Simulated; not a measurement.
# SnF: what a guessed cell relaxes into, part 2 of 3

Aim: relax a trial structure of SnF and see where it ends.

DFT PBE, scalar-relativistic, plane waves, PAW. The steps go on from the part before.

## Step 4: Relaxation on the finer mesh

The end of the coarse run is made exact in the group found at a tolerance of 0.06 Å and reduced to its primitive cell.

input.yaml reads:

```yaml
crystal:
  lattice:
    - [3.0337582087, 0.0, 0.0]
    - [0.0, 3.0337582087, 0.0]
    - [0.0, 0.0, 3.9587152674]
  atoms:
    - { symbol: Sn, position: [0.0, 0.0, 0.0] }
    - { symbol: F, position: [0.5, 0.5, 0.5] }
basis:
  ecutwfc: 420
kpoints:
  mp_grid: { grid: [18, 18, 14] }
hamiltonian:
  xc: pbe
scf:
  occupations: { method: gaussian, width: 0.1 }
output:
  forces: true
  stress: true
  eigenvalues: true
  write_density: true
  write_potential: true
  elf: true
  volumetric_format: npy
relax:
  adjacent_minimum: "off"
  f_tol: 0.01
  max_steps: 80
  cell: { stress_tol: 0.05 }
```

Run with:

```
dft run input.yaml --threads 1 --pin off --max-ram 2560MiB --backend cpu --events-out ev --progress --plain --runs-dir out
```

Standard output:

```text
Warning: RAYON_NUM_THREADS=1 ignored (pool sized by the plan → 1); use --threads N
Engine: dft, aarch64-unknown-linux-gnu
Pseudopotentials: kind: paw
Pseudopotential: Sn, paw, valence charge 14, recommended cutoff 420 eV (normal), Sn.paw
Pseudopotential: F, paw, valence charge 7, recommended cutoff 420 eV (normal), F.paw
Functional definition: PBE
  parameter kappa = 0.804
  parameter beta = 0.06672455060314922
  exchange = pbe_x(kappa = kappa, mu = beta*pi^2/3)
  correlation = pbe_c(beta = beta)
Crystal: 2 atoms, lattice volume = 36.435 Å³
Basis set: ecut = 420 eV, 717 PW (Γ), exchange–correlation on 48×48×54 points (8 copies of the dense FFT grid, shifted against one another)
Bands: 15, of which v1, the nominal top of the filled ones, is band 11 counted from 1 (10 counted from 0)
Symmetry: 16 space group operations
Space group: P4/mmm (ITA 123), of the structure as read, at distance tolerance 3.3e-5 Å
k-points: 440 of 4536
Non-local potential: Sn, projectors of the file, l = 0: 2, l = 1: 2, l = 2: 2, l = 3: 2
Non-local potential: F, projectors of the file, l = 0: 2, l = 1: 2, l = 2: 1
PAW form: soft (Blöchl's): semilocal exchange-correlation on the pseudo side does not see the compensation charge
PAW one-centre angular grid: Sn, 590 points (default); XC on 64 Gauss nodes
PAW one-centre angular grid: F, 110 points (default); XC on 64 Gauss nodes
Initial density: superposition of atomic densities (neutral atoms: chi_scale 0, normalization atom), corrected by the library's trained network
Initial wavefunctions: pseudopotential atomic-orbital guess
Functional: x = pbe(κ = 0.804, μ = 0.2195149727645171), c = pbe(β = 0.06672455060314922)
SCF iter   1: F=—  HF=-6832.143109 eV  |F-HF|=—  |Δ(HF+E_count)|=         —  Δρ=4.29e-3  dr2=6.51e-3  ethr=1.77e-3  ⟨swp⟩=5.1  Hψ=34151  notcnv=0
preconditioner: auto → none  [metal: Δε(μ)=0.002 eV  Ē_g=21.013 eV  σ=0.100 eV  W_gap=0.01  n_scr=6 (ndim 8)  ℏωp=28.2 eV  f_vac=0.000  D(μ)=0.98/eV (n_scr^D=6)  sad-step TF]
SCF iter   2: F=—  HF=-6832.141734 eV  |F-HF|=—  |Δ(HF+E_count)|=   1.37e-3  Δρ=2.41e-3  dr2=3.02e-3  ethr=3.10e-5  ⟨swp⟩=1.7  Hψ=10953  notcnv=0
SCF iter   3: F=—  HF=-6832.141050 eV  |F-HF|=—  |Δ(HF+E_count)|=   6.84e-4  Δρ=8.98e-4  dr2=2.52e-4  ethr=1.44e-5  ⟨swp⟩=2.4  Hψ=9563  notcnv=0
SCF iter   4: F=—  HF=-6832.140972 eV  |F-HF|=—  |Δ(HF+E_count)|=   7.82e-5  Δρ=1.79e-4  dr2=1.69e-5  ethr=1.20e-6  ⟨swp⟩=2.2  Hψ=10652  notcnv=0
SCF iter   5: F=—  HF=-6832.140932 eV  |F-HF|=—  |Δ(HF+E_count)|=   3.98e-5  Δρ=7.62e-5  dr2=1.90e-6  ethr=8.06e-8  ⟨swp⟩=2.1  Hψ=8669  notcnv=0  defer=1
SCF iter   6: F=—  HF=-6832.140931 eV  |F-HF|=—  |Δ(HF+E_count)|=   3.28e-7  Δρ=1.65e-5  dr2=1.03e-7  ethr=9.05e-9  ⟨swp⟩=2.1  Hψ=7821  notcnv=0  defer=1
SCF iter   7: F=-6832.140931 eV  HF=-6832.140931 eV  |F-HF|=5.43e-10  |Δ(HF+E_count)|=   3.48e-8  Δρ=2.11e-6  dr2=1.15e-9  ethr=4.76e-10  ⟨swp⟩=9.4  Hψ=41577  notcnv=0
SCF 1 converged in 7 iterations: F = -6832.140931 eV  dr2 = 1.15e-9
relax step   1: F+E_penalty+E_count = -6832.14093138 eV  Δ(F+E_penalty+E_count) = +0.000e0 eV  max|allowed force component| = 2.268e-30 eV/Å  Δτ_max = 0.0000 Å  P = -0.190 GPa  Ω = 36.435 Å³  (7 SCF iters, dr2 threshold 1.00e-7 eV, accepted)
Crystal: 2 atoms, lattice volume = 36.221 Å³
Basis set: ecut = 420 eV, 709 PW (Γ), exchange–correlation on 48×48×54 points (8 copies of the dense FFT grid, shifted against one another)
Initial density: handed on by an earlier stage of this run
Initial wavefunctions: those handed on with the density
iter 1 solved again at ethr=6.69e-6 eV; its pass at ethr=3.10e-3 eV (dr2=1.40e-3 eV) is discarded
SCF iter   1: F=—  HF=-6832.143675 eV  |F-HF|=—  |Δ(HF+E_count)|=         —  Δρ=1.90e-3  dr2=1.43e-3  ethr=6.69e-6  ⟨swp⟩=1.6  Hψ=46357  notcnv=0
preconditioner: auto → none  [metal: Δε(μ)=0.015 eV  Ē_g=21.060 eV  σ=0.100 eV  W_gap=0.08  n_scr=6 (ndim 8)  ℏωp=28.3 eV  f_vac=0.000  D(μ)=0.77/eV (n_scr^D=2)]
SCF iter   2: F=—  HF=-6832.143307 eV  |F-HF|=—  |Δ(HF+E_count)|=   3.69e-4  Δρ=8.06e-4  dr2=1.93e-4  ethr=6.69e-6  ⟨swp⟩=1.3  Hψ=6940  notcnv=0
SCF iter   3: F=—  HF=-6832.143217 eV  |F-HF|=—  |Δ(HF+E_count)|=   8.97e-5  Δρ=1.04e-4  dr2=2.38e-6  ethr=9.19e-7  ⟨swp⟩=2.3  Hψ=9538  notcnv=0
iter 4 did not close the SCF: its close was put off for the readings that it lacked (scf_convergence_deferred on its scf_iter line)
SCF iter   4: F=-6832.143219 eV  HF=-6832.143219 eV  |F-HF|=2.20e-8  |Δ(HF+E_count)|=   2.23e-6  Δρ=2.23e-5  dr2=1.15e-7  ethr=1.13e-8  ⟨swp⟩=2.2  Hψ=9660  notcnv=0
iter 5 did not close the SCF: its close was put off for the readings that it lacked (scf_convergence_deferred on its scf_iter line)
SCF iter   5: F=-6832.143219 eV  HF=-6832.143219 eV  |F-HF|=2.95e-10  |Δ(HF+E_count)|=   5.81e-8  Δρ=2.61e-6  dr2=1.52e-9  ethr=5.45e-10  ⟨swp⟩=2.0  Hψ=10538  notcnv=0
SCF iter   6: F=-6832.143219 eV  HF=-6832.143219 eV  |F-HF|=1.49e-10  |Δ(HF+E_count)|=  9.68e-10  Δρ=7.96e-7  dr2=1.56e-10  ethr=7.24e-12  ⟨swp⟩=4.8  Hψ=34107  notcnv=0
the search or the solves at the SCF's close seem to have found levels that the self-consistency loop had missed (the run counts 2). By its estimate they hold under 1e-12 electrons; where the run keeps them, the occupations were computed again with them
SCF 2 converged in 6 iterations: F = -6832.143219 eV  dr2 = 1.56e-10
relax step   2: F+E_penalty+E_count = -6832.14321923 eV  Δ(F+E_penalty+E_count) = -2.288e-3 eV  max|allowed force component| = 1.183e-29 eV/Å  Δτ_max = 0.0000 Å  P = +0.095 GPa  Ω = 36.221 Å³  energy of the carried Pulay correction = +4.294e-4 eV  (6 SCF iters, dr2 threshold 2.00e-7 eV, accepted)
Crystal: 2 atoms, lattice volume = 36.297 Å³
Basis set: ecut = 420 eV, 693 PW (Γ), exchange–correlation on 48×48×54 points (8 copies of the dense FFT grid, shifted against one another)
iter 1 solved again at ethr=7.39e-7 eV; its pass at ethr=3.10e-3 eV (dr2=1.55e-4 eV) is discarded
SCF iter   1: F=—  HF=-6832.143747 eV  |F-HF|=—  |Δ(HF+E_count)|=         —  Δρ=6.54e-4  dr2=1.65e-4  ethr=7.39e-7  ⟨swp⟩=2.0  Hψ=44121  notcnv=0
preconditioner: auto → none  [metal: Δε(μ)=0.003 eV  Ē_g=21.054 eV  σ=0.100 eV  W_gap=0.02  n_scr=6 (ndim 8)  ℏωp=28.2 eV  f_vac=0.000  D(μ)=0.86/eV (n_scr^D=2)]
SCF iter   2: F=—  HF=-6832.143644 eV  |F-HF|=—  |Δ(HF+E_count)|=   1.03e-4  Δρ=2.79e-4  dr2=2.24e-5  ethr=7.39e-7  ⟨swp⟩=1.7  Hψ=8452  notcnv=0
SCF iter   3: F=—  HF=-6832.143644 eV  |F-HF|=—  |Δ(HF+E_count)|=   5.40e-7  Δρ=3.79e-5  dr2=3.29e-7  ethr=1.07e-7  ⟨swp⟩=2.4  Hψ=9591  notcnv=0
iter 4 did not close the SCF: its close was put off for the readings that it lacked (scf_convergence_deferred on its scf_iter line)
SCF iter   4: F=-6832.143644 eV  HF=-6832.143644 eV  |F-HF|=3.91e-9  |Δ(HF+E_count)|=   2.90e-7  Δρ=8.39e-6  dr2=1.59e-8  ethr=1.56e-9  ⟨swp⟩=2.1  Hψ=9182  notcnv=0
iter 5 did not close the SCF: its close was put off for the readings that it lacked (scf_convergence_deferred on its scf_iter line)
SCF iter   5: F=-6832.143644 eV  HF=-6832.143644 eV  |F-HF|=8.19e-12  |Δ(HF+E_count)|=   8.81e-9  Δρ=9.43e-7  dr2=2.00e-10  ethr=7.58e-11  ⟨swp⟩=2.0  Hψ=10473  notcnv=0
SCF iter   6: F=-6832.143644 eV  HF=-6832.143644 eV  |F-HF|=2.09e-11  |Δ(HF+E_count)|=  8.28e-11  Δρ=2.67e-7  dr2=1.94e-11  ethr=1.00e-12  ⟨swp⟩=4.1  Hψ=31626  notcnv=0
SCF 3 converged in 6 iterations: F = -6832.143644 eV  dr2 = 1.94e-11
relax step   3: F+E_penalty+E_count = -6832.14364410 eV  Δ(F+E_penalty+E_count) = -4.249e-4 eV  max|allowed force component| = 1.578e-30 eV/Å  Δτ_max = 0.0000 Å  P = -0.010 GPa  Ω = 36.297 Å³  energy of the carried Pulay correction = +2.757e-4 eV  (6 SCF iters, dr2 threshold 2.00e-7 eV, accepted)
Initial wavefunctions: pseudopotential atomic-orbital guess (no wavefunctions were taken with the density)
iter 1 solved again at ethr=2.17e-7 eV; its pass at ethr=3.10e-3 eV (dr2=4.55e-5 eV) is discarded
SCF iter   1: F=—  HF=-6832.143577 eV  |F-HF|=—  |Δ(HF+E_count)|=         —  Δρ=8.67e-5  dr2=3.27e-7  ethr=2.17e-7  ⟨swp⟩=2.9  Hψ=50494  notcnv=0
preconditioner: auto → none  [metal: Δε(μ)=0.010 eV  Ē_g=21.050 eV  σ=0.100 eV  W_gap=0.06  n_scr=6 (ndim 8)  ℏωp=28.2 eV  f_vac=0.000  D(μ)=0.86/eV (n_scr^D=2)]
SCF iter   2: F=—  HF=-6832.143516 eV  |F-HF|=—  |Δ(HF+E_count)|=   6.17e-5  Δρ=4.13e-5  dr2=6.69e-8  ethr=1.56e-9  ⟨swp⟩=2.2  Hψ=10167  notcnv=0
SCF iter   3: F=—  HF=-6832.143516 eV  |F-HF|=—  |Δ(HF+E_count)|=   5.95e-7  Δρ=2.82e-6  dr2=3.60e-10  ethr=3.19e-10  ⟨swp⟩=2.0  Hψ=11197  notcnv=0
SCF iter   4: F=—  HF=-6832.143516 eV  |F-HF|=—  |Δ(HF+E_count)|=   2.98e-9  Δρ=5.50e-7  dr2=2.56e-11  ethr=1.72e-12  ⟨swp⟩=2.0  Hψ=11261  notcnv=0
iter 5 did not close the SCF: its close was put off for the readings that it lacked (scf_convergence_deferred on its scf_iter line)
SCF iter   5: F=-6832.143516 eV  HF=-6832.143516 eV  |F-HF|=1.82e-12  |Δ(HF+E_count)|=  5.64e-11  Δρ=8.84e-8  dr2=7.77e-13  ethr=1.00e-12  ⟨swp⟩=2.0  Hψ=10287  notcnv=0
SCF iter   6: F=-6832.143516 eV  HF=-6832.143516 eV  |F-HF|=0.00e0  |Δ(HF+E_count)|=  1.82e-12  Δρ=9.81e-9  dr2=1.25e-14  ethr=1.00e-12  ⟨swp⟩=4.0  Hψ=25491  notcnv=0
SCF 4 converged in 6 iterations: F = -6832.143516 eV  dr2 = 1.25e-14
relax step   4: F+E_penalty+E_count = -6832.14351631 eV  Δ(F+E_penalty+E_count) = +1.278e-4 eV  max|allowed force component| = 4.733e-30 eV/Å  Δτ_max = 0.0000 Å  P = -0.021 GPa  Ω = 36.297 Å³  stress off target by 8.88e-2 GPa  SCF on the basis re-selected at this cell (its energy is not comparable with the rows above)  (6 SCF iters)
basis re-selected at this cell: Δ(F+E_penalty+E_count) = +1.278e-4 eV, ΔP = -0.011 GPa vs the last step (what re-selecting the basis moved, of the pressure what is left beyond the Pulay correction that the steps carried, after the strain that the cell walked since its last selection, with what the two solves' SCF thresholds leave and, on support functions, any second-order correction that the steps lacked; it is no measure of the basis error at this ecutwfc). This SCF's stress stands 8.88e-2 GPa from its target on what of the cell is left free (relax.cell.stress_tol is 5.00e-2 GPa) and its largest allowed force component is 4.73e-30 eV/Å (relax.f_tol is 1.00e-2 eV/Å): not within both, so this SCF does not close the relaxation
Crystal: 2 atoms, lattice volume = 36.282 Å³
iter 1 solved again at ethr=1.94e-8 eV; its pass at ethr=3.10e-3 eV (dr2=4.07e-6 eV) is discarded
SCF iter   1: F=—  HF=-6832.143636 eV  |F-HF|=—  |Δ(HF+E_count)|=         —  Δρ=1.18e-4  dr2=5.61e-6  ethr=1.94e-8  ⟨swp⟩=2.9  Hψ=42780  notcnv=0
preconditioner: auto → none  [metal: Δε(μ)=0.011 eV  Ē_g=21.053 eV  σ=0.100 eV  W_gap=0.06  n_scr=6 (ndim 8)  ℏωp=28.3 eV  f_vac=0.000  D(μ)=0.84/eV (n_scr^D=2)]
SCF iter   2: F=—  HF=-6832.143570 eV  |F-HF|=—  |Δ(HF+E_count)|=   6.59e-5  Δρ=4.98e-5  dr2=7.41e-7  ethr=1.94e-8  ⟨swp⟩=2.2  Hψ=9570  notcnv=0
iter 3 did not close the SCF: its close was put off for the readings that it lacked (scf_convergence_deferred on its scf_iter line)
SCF iter   3: F=-6832.143570 eV  HF=-6832.143570 eV  |F-HF|=7.60e-9  |Δ(HF+E_count)|=   5.10e-8  Δρ=6.78e-6  dr2=1.02e-8  ethr=3.53e-9  ⟨swp⟩=2.2  Hψ=8762  notcnv=0
iter 4 did not close the SCF: its close was put off for the readings that it lacked (scf_convergence_deferred on its scf_iter line)
SCF iter   4: F=-6832.143570 eV  HF=-6832.143570 eV  |F-HF|=2.09e-11  |Δ(HF+E_count)|=   8.38e-9  Δρ=1.73e-6  dr2=7.10e-10  ethr=4.86e-11  ⟨swp⟩=2.2  Hψ=10726  notcnv=0
iter 5 did not close the SCF: its close was put off for the readings that it lacked (scf_convergence_deferred on its scf_iter line)
SCF iter   5: F=-6832.143570 eV  HF=-6832.143570 eV  |F-HF|=2.73e-12  |Δ(HF+E_count)|=  2.41e-10  Δρ=1.70e-7  dr2=5.86e-12  ethr=3.38e-12  ⟨swp⟩=2.0  Hψ=10438  notcnv=0
SCF iter   6: F=-6832.143570 eV  HF=-6832.143570 eV  |F-HF|=0.00e0  |Δ(HF+E_count)|=  9.09e-12  Δρ=4.72e-8  dr2=4.41e-13  ethr=1.00e-12  ⟨swp⟩=4.0  Hψ=26281  notcnv=0
SCF 5 converged in 6 iterations: F = -6832.143570 eV  dr2 = 4.41e-13
relax step   5: F+E_penalty+E_count = -6832.14356992 eV  Δ(F+E_penalty+E_count) = -5.362e-5 eV  max|allowed force component| = 4.733e-30 eV/Å  Δτ_max = 0.0000 Å  P = +0.001 GPa  Ω = 36.282 Å³  energy of the carried Pulay correction = +3.134e-5 eV  (6 SCF iters, accepted)
iter 1 solved again at ethr=2.22e-7 eV; its pass at ethr=3.10e-3 eV (dr2=4.66e-5 eV) is discarded
SCF iter   1: F=—  HF=-6832.143602 eV  |F-HF|=—  |Δ(HF+E_count)|=         —  Δρ=8.10e-6  dr2=3.09e-9  ethr=2.22e-7  ⟨swp⟩=2.9  Hψ=50490  notcnv=0
eigensolver tolerance schedule: the retry pair's looser diagonalisation over-reported the residual by 15049.29 of it (diagonalisation noise at an unbounded share of the residual, at the tolerance the schedule requests for it); recorded, not acted on — ethr = c·dr2/N_el stays at c = 1.0e-1
preconditioner: auto → none  [metal: Δε(μ)=0.011 eV  Ē_g=21.054 eV  σ=0.100 eV  W_gap=0.06  n_scr=6 (ndim 8)  ℏωp=28.3 eV  f_vac=0.000  D(μ)=0.84/eV (n_scr^D=2)]
SCF iter   2: F=—  HF=-6832.143537 eV  |F-HF|=—  |Δ(HF+E_count)|=   6.50e-5  Δρ=3.87e-6  dr2=6.22e-10  ethr=1.47e-11  ⟨swp⟩=2.9  Hψ=12428  notcnv=0
SCF iter   3: F=—  HF=-6832.143537 eV  |F-HF|=—  |Δ(HF+E_count)|=   2.46e-9  Δρ=7.18e-7  dr2=7.14e-11  ethr=2.96e-12  ⟨swp⟩=2.0  Hψ=11215  notcnv=0
iter 4 did not close the SCF: its close was put off for the readings that it lacked (scf_convergence_deferred on its scf_iter line)
SCF iter   4: F=-6832.143537 eV  HF=-6832.143537 eV  |F-HF|=1.27e-11  |Δ(HF+E_count)|=  2.36e-11  Δρ=2.15e-7  dr2=3.49e-12  ethr=1.00e-12  ⟨swp⟩=2.0  Hψ=10583  notcnv=0
iter 5 did not close the SCF: its close was put off for the readings that it lacked (scf_convergence_deferred on its scf_iter line)
SCF iter   5: F=-6832.143537 eV  HF=-6832.143537 eV  |F-HF|=1.82e-12  |Δ(HF+E_count)|=  1.27e-11  Δρ=3.80e-8  dr2=9.22e-14  ethr=1.00e-12  ⟨swp⟩=1.0  Hψ=6600  notcnv=0
iter 6 did not close the SCF: its close was put off for the readings that it lacked (scf_convergence_deferred on its scf_iter line)
SCF iter   6: F=-6832.143537 eV  HF=-6832.143537 eV  |F-HF|=1.82e-12  |Δ(HF+E_count)|=  1.82e-12  Δρ=1.35e-8  dr2=1.64e-14  ethr=1.00e-12  ⟨swp⟩=1.0  Hψ=6600  notcnv=0
iter 7 did not close the SCF: its close was put off for the readings that it lacked (scf_convergence_deferred on its scf_iter line)
SCF iter   7: F=-6832.143537 eV  HF=-6832.143537 eV  |F-HF|=9.09e-13  |Δ(HF+E_count)|=  2.73e-12  Δρ=1.78e-9  dr2=2.62e-16  ethr=1.00e-12  ⟨swp⟩=1.0  Hψ=6600  notcnv=0
SCF iter   8: F=-6832.143537 eV  HF=-6832.143537 eV  |F-HF|=0.00e0  |Δ(HF+E_count)|=  9.09e-13  Δρ=6.68e-10  dr2=5.52e-17  ethr=1.00e-12  ⟨swp⟩=2.0  Hψ=16961  notcnv=0
SCF 6 converged in 8 iterations: F = -6832.143537 eV  dr2 = 5.52e-17
relax step   6: F+E_penalty+E_count = -6832.14353741 eV  Δ(F+E_penalty+E_count) = +3.251e-5 eV  max|allowed force component| = 4.832e-30 eV/Å  Δτ_max = 0.0000 Å  P = -0.000 GPa  Ω = 36.282 Å³  stress off target by 9.68e-3 GPa  SCF on the basis re-selected at this cell (its energy is not comparable with the rows above)  (8 SCF iters)
basis re-selected at this cell: Δ(F+E_penalty+E_count) = +3.251e-5 eV, ΔP = -0.001 GPa vs the last step (what re-selecting the basis moved, of the pressure what is left beyond the Pulay correction that the steps carried, after the strain that the cell walked since its last selection, with what the two solves' SCF thresholds leave and, on support functions, any second-order correction that the steps lacked; it is no measure of the basis error at this ecutwfc). This SCF's stress stands 9.68e-3 GPa from its target on what of the cell is left free (relax.cell.stress_tol is 5.00e-2 GPa) and its largest allowed force component is 4.83e-30 eV/Å (relax.f_tol is 1.00e-2 eV/Å): within both
SCF converged after 8 iterations
Free energy (F): -6832.143537 eV
Harris-Foulkes:  -6832.143537 eV  (|F-HF|=0.00e0)
Internal energy: -6832.139320 eV  (E = F + TS)
E sigma→0 (E₀):  -6832.141429 eV
Entropy (-TS):   -0.004218 eV (-2.109 meV/atom)
Fermi energy:    8.947025 eV
--- Per-component energies (eV) ---
  E_band       = -114.234509
  E_kinetic    = 390.547209
  E_local      = -1313.730434  (includes V_loc(G=0)·N_el)
  E_nonlocal   = 40.461634
  E_hartree    = 691.526975
  E_xc         = -462.601281
  E_vxc        = -198.260676  (∫ρ·V_xc dr)
  E_paw        = -4333.607620  (= ΣΔE_a)
  E_vpaw       = -416.308222  (= ΣTr[D̂ρ^β])
  E_aug_tail   = 0.002031  (compensation charges beyond the density's cutoff)
  E_ewald      = -1844.737833
  E_smearing   = -0.004218  (= −TS)
  E_closure    = 0.000000  (closes the sum)
  Σ components = -6832.143537   (vs F -6832.143537, Δ=0.00e0)
--- Forces (eV/Å), atoms counted from 1 ---
  atom   1  Sn    -0.00000000     0.00000000     0.00000000
  atom   2  F      0.00000000     0.00000000     0.00000000
  max |Σ_I F_I| component: 9.27e-30 eV/Å
--- Stress (GPa, compression-positive) ---
       -0.005125       0.000000       0.000000
        0.000000      -0.005125       0.000000
        0.000000       0.000000       0.009683
  P = ⅓ Tr σ = -0.0002 GPa (-0.002 kbar)
--- Band table (eV; the first three rows and the last of 440) ---
  k-point 0: bands = ["-13.6920", "-13.0596", "-13.0271", "-12.7878", "-12.7878", "-12.6119", "-0.2557", "3.9577", "5.4091", "5.4091", "11.9593", "15.4788", "16.3577", "16.3577", "18.5908"]
  k-point 1: bands = ["-13.6893", "-13.0595", "-13.0266", "-12.7881", "-12.7881", "-12.6119", "-0.2948", "4.0384", "5.4140", "5.4140", "11.6735", "15.8065", "16.3429", "16.3429", "18.6235"]
  k-point 2: bands = ["-13.6819", "-13.0594", "-13.0251", "-12.7888", "-12.7888", "-12.6118", "-0.3996", "4.2686", "5.4272", "5.4272", "11.0183", "16.3012", "16.3012", "16.5865", "18.7208"]
  k-point 439: bands = ["-13.3287", "-12.9133", "-12.9133", "-12.8843", "-12.7998", "-12.4779", "4.4066", "4.4066", "4.7214", "6.8057", "8.0569", "8.0569", "11.2069", "15.9424", "19.5483"]
--- Relaxed structure (4 steps of the walk, 4 accepted, 2 SCFs on fresh bases) ---
  F+E_penalty+E_count = -6832.14353741 eV   max|allowed force component| = 4.832e-30 eV/Å   (the final SCF, on the basis selected at the relaxed cell)
  cell:  # Å, volume = 36.2819 Å³
    - [3.0098753821706765, 1.1015293393488336e-34, 0.0]
    - [1.1015293393488336e-34, 3.0098753821706765, 0.0]
    - [0.0, 0.0, 4.004912102035758]
  atoms:
    - { symbol: Sn, position: [-3.967706496154235e-36, 1.93735668757531e-39, 0.0] }
    - { symbol: F, position: [0.5, 0.5, 0.5] }
```

Run time: 71 s. Hardware: 1 thread of Arm Neoverse V2, shared host; peak memory 0.5 GiB.

Relaxation path:

| step | energy from step 1 (eV/cell) | largest force component (eV/Å) | pressure (GPa) | volume (Å³) |
| --- | --- | --- | --- | --- |
| 1 | 0.0000 | 0.0000 | -0.19 | 36.43 |
| 2 | -0.0023 | 0.0000 | 0.10 | 36.22 |
| 3 | -0.0027 | 0.0000 | -0.01 | 36.30 |
| 4 | -0.0026 | 0.0000 | -0.02 | 36.30 |
| 5 | -0.0026 | 0.0000 | 0.00 | 36.28 |
| 6 | -0.0026 | 0.0000 | 0.00 | 36.28 |

Step 1 is the start. Steps 4, 6 each repeat the geometry before them on a plane-wave basis chosen anew, so the energy can jump there without any move.

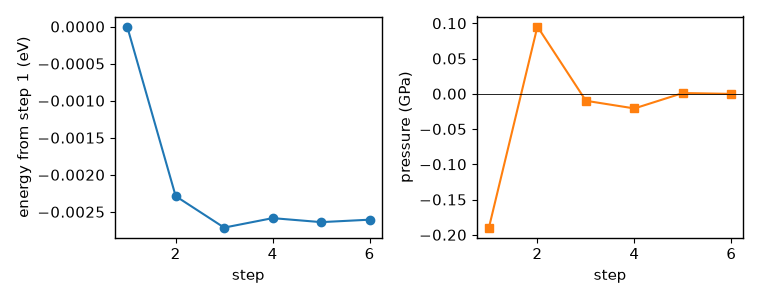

Energy and pressure along the relaxation.

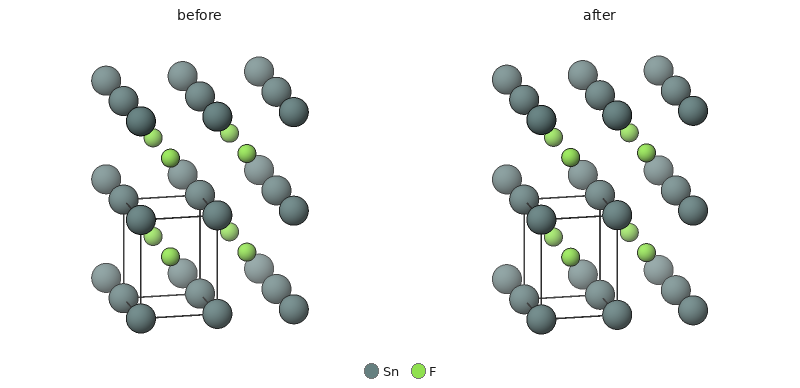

The structure before (left) and after (right) the relaxation, drawn at the same scale. The change is too small to see at this scale.

|  | before | after | change |
| --- | --- | --- | --- |
| a (Å) | 3.034 | 3.010 | -0.8 % |
| b (Å) | 3.034 | 3.010 | -0.8 % |
| c (Å) | 3.959 | 4.005 | +1.2 % |
| volume (Å³/atom) | 18.22 | 18.14 | -0.4 % |
| shortest distance (Å) | 2.919 | 2.922 | +0.1 % |
| space group (0.01 Å) | P4/mmm | P4/mmm | same |

The run keeps the 16 symmetry operations of the start, so it could not have lowered the symmetry.

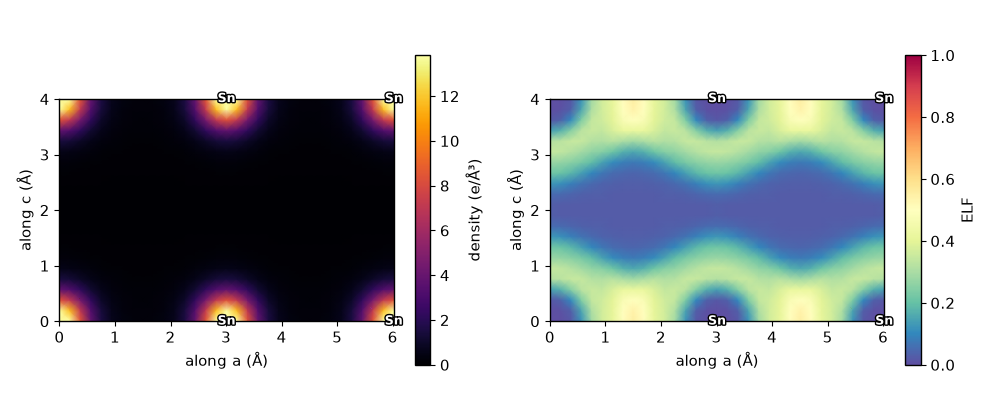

Density (left) and ELF (right) in a lattice plane of the grid's cell (edges 3.01 and 4.00 Å, at 0.000 of the third edge), which holds Sn. Only atoms in the plane are labelled; the density scale stops at 13.83 e/Å³. Both are smooth fields of the valence electrons: close to the nuclei they are not physical.

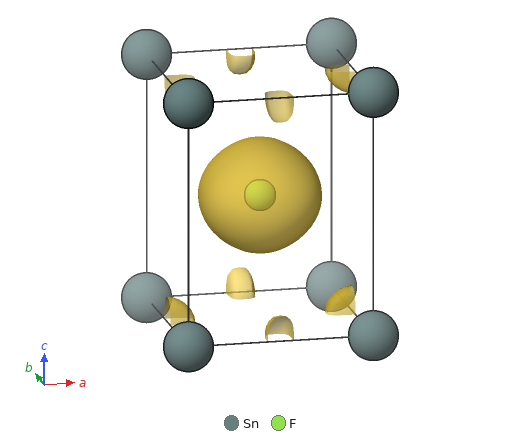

Surface of ELF = 0.49, drawn in one cell.

The highest ELF values outside the cores: 0.81 in the shell around F, 0.5 Å from F; 0.55 on the Sn–Sn line, 1.5 Å from Sn.

(Part 2 of 3 ends here.)
